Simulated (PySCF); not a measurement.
**1,1,1-trifluoro-2,2,2-trichloroethane (C₂Cl₃F₃): electronic excitations at several levels of theory, part 1 of 2**

Aim: compute the electronic excitations of 1,1,1-trifluoro-2,2,2-trichloroethane (C₂Cl₃F₃) (`FC(F)(F)C(Cl)(Cl)Cl`) at several levels, and see how far they spread and what each costs.

Computed with PySCF 2.14.0, with density-fitted response routines of our own, on a single molecule in the gas phase. Atoms count from 0, in the outputs and in this text.

**Experimental background.**

NIST CCCBDB Release 22 (SRD 101), experimental dipoles reports, for the gas: dipole moment 0.74 D.

The results are compared with them further down.

**1. Starting geometry**

8 atoms, charge 0, multiplicity 1; geometry from: GFN2-xTB.

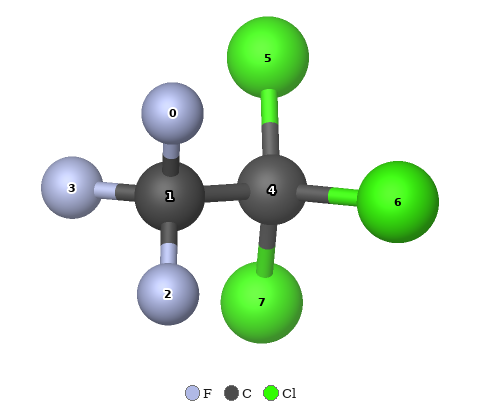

The starting geometry (fluorine light blue, carbon dark grey, chlorine green), atoms numbered.

**2. Optimising the geometry at PBE0-D3(BJ)/def2-SVP**

Job settings and geometry (Å):

```
{"job": {"xc": "PBE0", "basis": "def2-SVP", "d3": "d3bj", "grid": 1, "kind": "geom"}, "charge": 0, "multiplicity": 1}
F     -0.829863     1.265806    -0.949988
C     -0.757949     0.203942    -0.151130
F     -1.408154     0.502378     0.970952
F     -1.417667    -0.788071    -0.744073
C      0.705944    -0.186883     0.134414
Cl     1.495783    -0.566230    -1.404281
Cl     1.509387     1.180814     0.921153
Cl     0.711576    -1.602344     1.198389
```

What it wrote:

```text
step   0  E = -1754.79990816  max force = 0.024952
step   1  E = -1754.79889260  max force = 0.017782
step   2  E = -1754.79990012  max force = 0.008278
step   3  E = -1754.80041875  max force = 0.002132
step   4  E = -1754.80060021  max force = 0.002245
step   5  E = -1754.80063810  max force = 0.001824
step   6  E = -1754.80064951  max force = 0.000666
step   7  E = -1754.80064990  max force = 0.000172
optimisation converged
```

Wall time 54 s (1 thread, shared host).

Along the way: (the energy doesn't fall at every step)

```tsv
step	energy from step 0 (eV)	largest force component (eV/Å)
0	0.0000	1.2831
1	0.0276	0.9144
2	0.0002	0.4257
3	-0.0139	0.1096
4	-0.0188	0.1154
5	-0.0199	0.0938
6	-0.0202	0.0342
7	-0.0202	0.0088
```

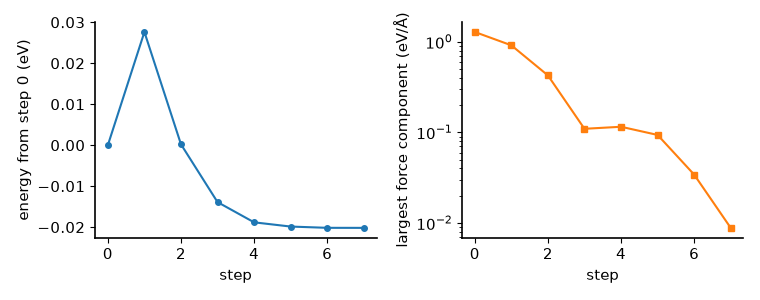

Energy and largest force along the relaxation.

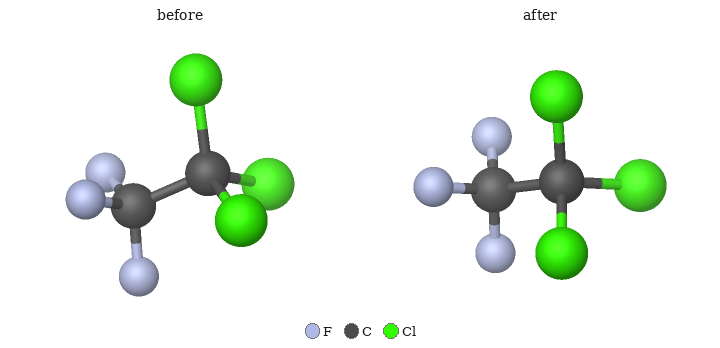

Before and after, at one scale.

Distances of close pairs at the start and the end, largest changes first:

```tsv
bond	before (Å)	after (Å)	change (Å)
C1–C4	1.542	1.557	+0.015
F0–C1	1.331	1.322	-0.008
C1–F3	1.331	1.323	-0.008
C1–F2	1.331	1.323	-0.008
C4–Cl6	1.771	1.765	-0.006
C4–Cl7	1.771	1.765	-0.006
C4–Cl5	1.771	1.766	-0.005
```

The next job starts from the end point, and lists it.

```tsv
at the end point	value
point group (found at 0.08 Å tolerance)	C3v
rotational constants (GHz, main isotopes)	1.323, 1.115, 1.114
dipole moment (D)	0.55
```

**3. Ultraviolet spectrum: HF/def2-SVPD**

Job settings and geometry (Å):

```
{"job": {"kind": "uv", "xc": "HF", "basis": "def2-SVPD", "ip": true}, "charge": 0, "multiplicity": 1}
F     -1.449503     0.879043     0.514498
C     -0.577912     0.432820    -0.374236
F     -1.215340    -0.323431    -1.253294
F     -0.045736     1.465871    -1.005714
C      0.536036    -0.391384     0.334762
Cl     1.352825     0.656857     1.497587
Cl    -0.217988    -1.757309     1.159116
Cl     1.674435    -0.959331    -0.888361
```

Method: TDDFT HF/def2-SVPD, vertical, gas phase, core orbitals frozen in the response.

What it wrote:

```text
final grid: 92472 points
cycle   1  E = -1751.4709805494  dE =  1.814e+00  |g| = 1.225e+00  |ddm| = 3.567e+00
cycle   2  E = -1751.6114409068  dE = -1.405e-01  |g| = 1.026e+00  |ddm| = 2.547e+00
cycle   3  E = -1751.8254394007  dE = -2.140e-01  |g| = 8.935e-02  |ddm| = 1.455e+00
cycle   4  E = -1751.8287529186  dE = -3.314e-03  |g| = 3.723e-02  |ddm| = 2.456e-01
cycle   5  E = -1751.8292959172  dE = -5.430e-04  |g| = 9.075e-03  |ddm| = 1.419e-01
cycle   6  E = -1751.8293389788  dE = -4.306e-05  |g| = 3.377e-03  |ddm| = 2.772e-02
cycle   7  E = -1751.8293447053  dE = -5.726e-06  |g| = 7.537e-04  |ddm| = 1.352e-02
cycle   8  E = -1751.8293450183  dE = -3.130e-07  |g| = 1.890e-04  |ddm| = 3.237e-03
cycle   9  E = -1751.8293450387  dE = -2.034e-08  |g| = 6.116e-05  |ddm| = 7.114e-04
cycle  10  E = -1751.8293450414  dE = -2.742e-09  |g| = 1.819e-05  |ddm| = 2.313e-04
cycle  11  E = -1751.8293450417  dE = -3.065e-10  |g| = 4.980e-06  |ddm| = 8.179e-05
converged SCF energy = -1751.8293450417

Static polarisability (au): isotropic 63.267, principal 56.723 66.529 66.550

Singlet excitations
state   eV       nm        f      main configurations
  1   7.6018    163.1   0.00000   H->L+3 0.29, H->L 0.27
  2   7.8870    157.2   0.01093   H-1->L+3 0.25, H-1->L 0.23
  3   7.8911    157.1   0.01111   H-2->L+3 0.25, H-2->L 0.23
  4   8.1768    151.6   0.00070   H-3->L 0.20, H-3->L+3 0.19
  5   8.2466    150.3   0.00315   H-5->L 0.14, H-5->L+3 0.13, H->L+5 0.12
  6   8.2508    150.3   0.00342   H-4->L 0.14, H-4->L+3 0.13, H->L+6 0.12
  7  10.2746    120.7   0.00001   H->L+3 0.39, H->L 0.24
  8  10.2880    120.5   0.05466   H-1->L+3 0.23, H->L+2 0.20, H-3->L+1 0.11
  9  10.2919    120.5   0.05094   H-2->L+3 0.23, H->L+1 0.20, H-3->L+2 0.11
 10  10.4891    118.2   0.01172   H-3->L+3 0.23, H-1->L+1 0.18, H-2->L+2 0.17

Triplet excitations (Tamm-Dancoff, eV): 6.6169 6.8209 6.8235 7.1418
Vertical ionisation energy (delta-SCF) = 11.9594 eV
```

Run time: 53 s. Hardware: 1 thread, shared host.

Frontier orbitals and where they lie:

```tsv
orbital	eV	atoms
HOMO−3	-13.53	Cl5 25 %, Cl7 25 %, Cl6 25 %
HOMO−2	-13.20	Cl6 40 %, Cl7 34 %, Cl5 18 %
HOMO−1	-13.20	Cl5 43 %, Cl7 28 %, Cl6 22 %
HOMO	-12.76	Cl5 33 %, Cl7 33 %, Cl6 33 %
LUMO	2.05	Cl5 28 %, Cl7 28 %, Cl6 28 %
LUMO+1	2.31	Cl5 54 %, Cl7 25 %, Cl6 13 %
LUMO+2	2.32	Cl6 48 %, Cl7 36 %, Cl5 7 %
```

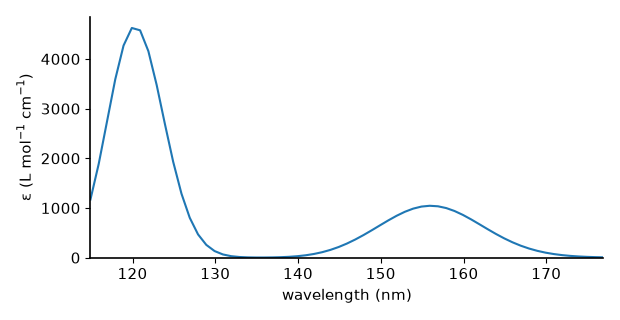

Absorption spectrum: each of the 10 states is a Gaussian band of 0.4 eV half-width at 1/e. Beyond the last state computed it falls off for lack of states.

Ground-state properties from the same run:

```tsv
property	computed	measured
dipole moment (D)	0.72	0.74
polarisability (Å³)	9.38	–
HOMO–LUMO gap (eV)	14.81	–
−ε(HOMO) (eV)	12.76	–
```

Measured: gas; NIST CCCBDB Release 22 (SRD 101), experimental dipoles.

**4. TDDFT and polarisability: LDA/def2-SVPD**

Settings changed since step 3:

```diff
@@ -1,2 +1,2 @@
-{"job": {"kind": "uv", "xc": "HF", "basis": "def2-SVPD", "ip": true}, "charge": 0, "multiplicity": 1}
+{"job": {"kind": "uv", "xc": "LDA", "basis": "def2-SVPD", "ip": true}, "charge": 0, "multiplicity": 1}
 F     -1.449503     0.879043     0.514498
```

Level: TDDFT LDA/def2-SVPD, vertical, gas phase, core orbitals frozen in the response.

What it wrote:

```text
coarse grid: 10304 points
cycle   1  E = -1748.4083161007  dE =  1.217e+00  |g| = 8.363e-01  |ddm| = 4.013e+00
cycle   2  E = -1747.8168343116  dE =  5.915e-01  |g| = 2.005e+00  |ddm| = 2.602e+00
cycle   3  E = -1748.5331850034  dE = -7.164e-01  |g| = 1.713e-01  |ddm| = 1.945e+00
cycle   4  E = -1748.5372738753  dE = -4.089e-03  |g| = 1.057e-01  |ddm| = 3.093e-01
cycle   5  E = -1748.5398657577  dE = -2.592e-03  |g| = 1.681e-02  |ddm| = 1.346e-01
cycle   6  E = -1748.5399191564  dE = -5.340e-05  |g| = 3.022e-03  |ddm| = 2.437e-02
cycle   7  E = -1748.5399211922  dE = -2.036e-06  |g| = 7.342e-04  |ddm| = 5.033e-03
final grid: 92472 points
cycle   8  E = -1748.6794420810  dE = -3.046e-05  |g| = 3.018e-03  |ddm| = 4.937e-02
cycle   9  E = -1748.6794405937  dE =  1.487e-06  |g| = 4.270e-03  |ddm| = 6.727e-03
cycle  10  E = -1748.6794435225  dE = -2.929e-06  |g| = 5.865e-04  |ddm| = 4.004e-03
cycle  11  E = -1748.6794435751  dE = -5.255e-08  |g| = 2.112e-04  |ddm| = 7.057e-04
cycle  12  E = -1748.6794435832  dE = -8.129e-09  |g| = 7.707e-05  |ddm| = 3.030e-04
cycle  13  E = -1748.6794435844  dE = -1.225e-09  |g| = 2.893e-05  |ddm| = 1.123e-04
cycle  14  E = -1748.6794435846  dE = -1.887e-10  |g| = 5.294e-06  |ddm| = 4.271e-05
converged SCF energy = -1748.6794435846

Static polarisability (au): isotropic 71.808, principal 65.086 75.162 75.175

Singlet excitations
state   eV       nm        f      main configurations
  1   5.6950    217.7   0.00000   H->L 0.98
  2   6.1279    202.3   0.00055   H-2->L 0.55, H->L+1 0.42
  3   6.1320    202.2   0.00070   H-1->L 0.56, H->L+2 0.41
  4   6.3937    193.9   0.00011   H-3->L 0.93
  5   6.4269    192.9   0.02721   H->L+1 0.51, H-2->L 0.32
  6   6.4329    192.7   0.02731   H->L+2 0.52, H-1->L 0.31
  7   6.6481    186.5   0.00003   H-2->L+1 0.50, H-1->L+2 0.48
  8   6.7884    182.6   0.02708   H-1->L+1 0.47, H-2->L+2 0.30, H-1->L 0.10
  9   6.7923    182.5   0.02770   H-1->L+2 0.39, H-2->L+1 0.37, H-2->L 0.11
 10   6.8393    181.3   0.00623   H-2->L+2 0.55, H-1->L+1 0.36

Triplet excitations (Tamm-Dancoff, eV): 5.3766 5.8044 5.8062 5.9943
Vertical ionisation energy (delta-SCF) = 11.0670 eV
Vertical electron affinity (delta-SCF) = -0.2099 eV
```

Wall time 2.7 min (1 thread, shared host).

In short: HOMO -7.99 eV, LUMO -2.46 eV; lowest singlet 5.70 eV.

**5. TDDFT and polarisability: PBE/def2-SVPD**

Settings changed since step 4:

```diff
@@ -1,2 +1,2 @@
-{"job": {"kind": "uv", "xc": "LDA", "basis": "def2-SVPD", "ip": true}, "charge": 0, "multiplicity": 1}
+{"job": {"kind": "uv", "xc": "PBE", "basis": "def2-SVPD", "ip": true}, "charge": 0, "multiplicity": 1}
 F     -1.449503     0.879043     0.514498
```

With the program's defaults for keys left out, this is: TDDFT PBE/def2-SVPD, vertical, gas phase, core orbitals frozen in the response.

What it wrote:

```text
coarse grid: 10304 points
cycle   1  E = -1754.3405714256  dE =  1.240e+00  |g| = 8.844e-01  |ddm| = 3.985e+00
cycle   2  E = -1753.7065585199  dE =  6.340e-01  |g| = 2.084e+00  |ddm| = 2.697e+00
cycle   3  E = -1754.4778594254  dE = -7.713e-01  |g| = 1.801e-01  |ddm| = 2.048e+00
cycle   4  E = -1754.4825639970  dE = -4.705e-03  |g| = 1.087e-01  |ddm| = 3.349e-01
cycle   5  E = -1754.4853283115  dE = -2.764e-03  |g| = 1.586e-02  |ddm| = 1.413e-01
cycle   6  E = -1754.4853813204  dE = -5.301e-05  |g| = 2.556e-03  |ddm| = 2.577e-02
cycle   7  E = -1754.4853828046  dE = -1.484e-06  |g| = 6.124e-04  |ddm| = 4.428e-03
final grid: 92472 points
cycle   8  E = -1754.7311438941  dE = -2.656e-05  |g| = 1.039e-02  |ddm| = 5.528e-02
cycle   9  E = -1754.7310684735  dE =  7.542e-05  |g| = 2.225e-02  |ddm| = 2.967e-02
cycle  10  E = -1754.7311629196  dE = -9.445e-05  |g| = 2.266e-03  |ddm| = 2.254e-02
cycle  11  E = -1754.7311640934  dE = -1.174e-06  |g| = 5.457e-04  |ddm| = 3.324e-03
cycle  12  E = -1754.7311641569  dE = -6.345e-08  |g| = 6.025e-05  |ddm| = 7.391e-04
cycle  13  E = -1754.7311641576  dE = -7.203e-10  |g| = 3.092e-05  |ddm| = 1.297e-04
converged SCF energy = -1754.7311641576

Static polarisability (au): isotropic 71.686, principal 64.917 75.063 75.077

Singlet excitations
state   eV       nm        f      main configurations
  1   5.7116    217.1   0.00000   H->L 0.99
  2   6.1684    201.0   0.00298   H-2->L 0.68, H->L+1 0.29
  3   6.1712    200.9   0.00329   H-1->L 0.69, H->L+2 0.28
  4   6.3806    194.3   0.00001   H-3->L 0.95
  5   6.4857    191.2   0.02699   H->L+1 0.63, H-2->L 0.22
  6   6.4922    191.0   0.02687   H->L+2 0.64, H-1->L 0.21
  7   6.7357    184.1   0.00003   H-2->L+1 0.51, H-1->L+2 0.48
  8   6.8592    180.8   0.02569   H-1->L+1 0.49, H-2->L+2 0.30
  9   6.8624    180.7   0.02630   H-1->L+2 0.41, H-2->L+1 0.38
 10   6.9066    179.5   0.00677   H-2->L+2 0.57, H-1->L+1 0.36

Triplet excitations (Tamm-Dancoff, eV): 5.3297 5.7326 5.7350 6.0404
Vertical ionisation energy (delta-SCF) = 10.8978 eV
Vertical electron affinity (delta-SCF) = -0.2950 eV
```

It took 3.7 min on 1 thread, shared host.

Key values: HOMO -7.86 eV, LUMO -2.31 eV; lowest singlet 5.71 eV.

(Continued in part 2 of 2.)
